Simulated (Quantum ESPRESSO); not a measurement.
# Bands of CsPbCl₃ along high-symmetry lines

CsPbCl₃, cubic, space group Pm3̄m (No. 221); a = 5.605 Å. These bands were computed with PBE in Quantum ESPRESSO (a plane-wave cutoff of 544 eV and 6 × 6 × 6 k-points). Zero is the top of the valence band.

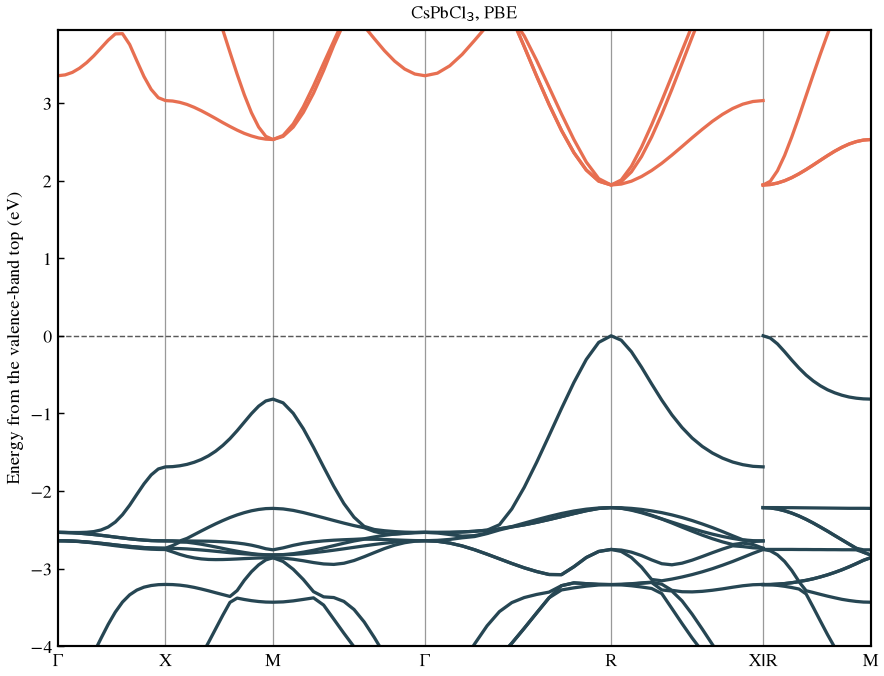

**Where on the path does the valence band peak?** At R.

**Where is the bottom of the conduction band?** At R.

**Is the gap on this path direct, and how large is it?** Direct, 1.94 eV.

PBE as a rule gives too small a gap, so the measured one is probably larger. Spin–orbit coupling is left out; with Pb in the crystal it would split and shift some of these bands, gaps included.

Wall times in the study that this comes from, which may hold more runs than are used here (Quantum ESPRESSO's pw.x, PBE, CsPbCl3, 5 atoms, cutoff 544.2 eV), all on 4 MPI ranks of Intel Xeon Platinum 8375C at 2.90GHz (Ice Lake), shared host:

| run | k-mesh | wall time |
| --- | --- | --- |
| SCF | 6×6×6 | 22 s |
| bands at fixed density | – | 91 s |

Each time is that of one step. Some steps read the files of earlier runs, which need not all be listed here.

[This study's Quantum ESPRESSO runs used version 7.5.]
